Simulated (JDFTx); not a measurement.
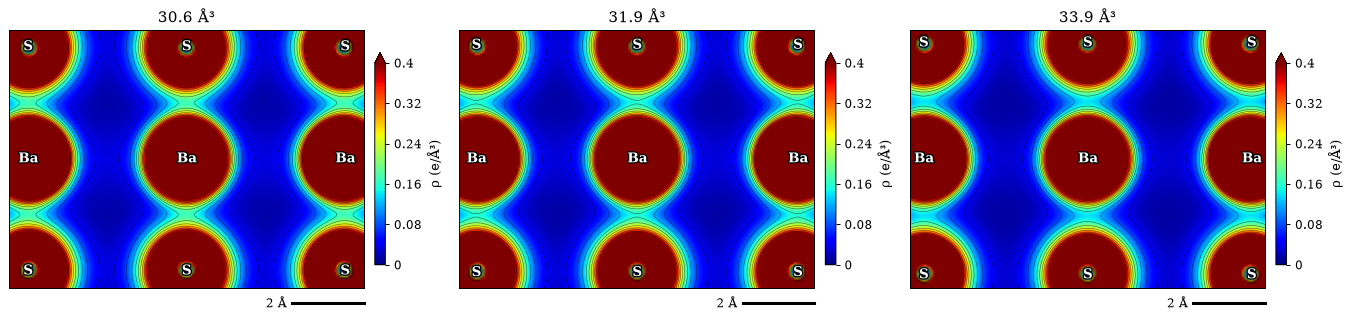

BaS. The valence charge density (pseudo) of cells scaled evenly to different volumes (given per atom above each panel), on the (101̄) plane of each (indices in the axes of the cell below), at one length scale and on one colour scale.

Computed with Kohn-Sham DFT of a periodic cell, r2SCAN, SG15-PBE-1.2 in JDFTx.

The largest cell:

```
Ba S
1.0
     0.00000    3.25639    3.25639
     3.25639    0.00000    3.25639
     3.25639    3.25639    0.00000
Ba S
1 1
Direct
  0.00000 0.00000 0.00000
  0.50000 0.50000 0.50000
```

| volume (Å³/atom) | Ba–S contact in the plane (Å) | ρ at its midpoint (e/Å³) | pressure (GPa) | gap on the mesh (eV) | 
| --- | --- | --- | --- | --- |
| 30.62 | 3.129 | 0.169 | 4.1 | 2.45 | 
| 31.27 | 3.151 | ? | ? | ? | 
| 31.92 | 3.172 | 0.157 | 1.7 | 2.53 | 
| 33.88 | 3.236 | 0.141 | −1.0 | 2.61 | 
| 34.53 | 3.256 | 0.136 | −1.7 | 2.63 | 

Estimate the missing row, and compare with the calculation.

Over the known rows ln ρ falls by 1.70 per Å of Ba–S distance (a least-squares line), which gives 0.163 e/Å³ at 3.151 Å; the calculation gives 0.163 e/Å³. For the pressure, a straight line in volume between the neighbouring rows gives 2.9 GPa; the calculation gives 2.8. For the gap on the mesh, a straight line in volume between the neighbouring rows gives 2.49 eV; the calculation gives 2.49.

Run times: 5 timed runs behind this (r2SCAN equation of state; inputs of 2 atoms) took 3.6 to 5.4 min of wall time each (median 5 min), on one thread of Intel Xeon Platinum 8488C (Sapphire Rapids). Launch command: `jdftx -c 1 -i BaS.in -o BaS.out`. The hosts were shared with other jobs.
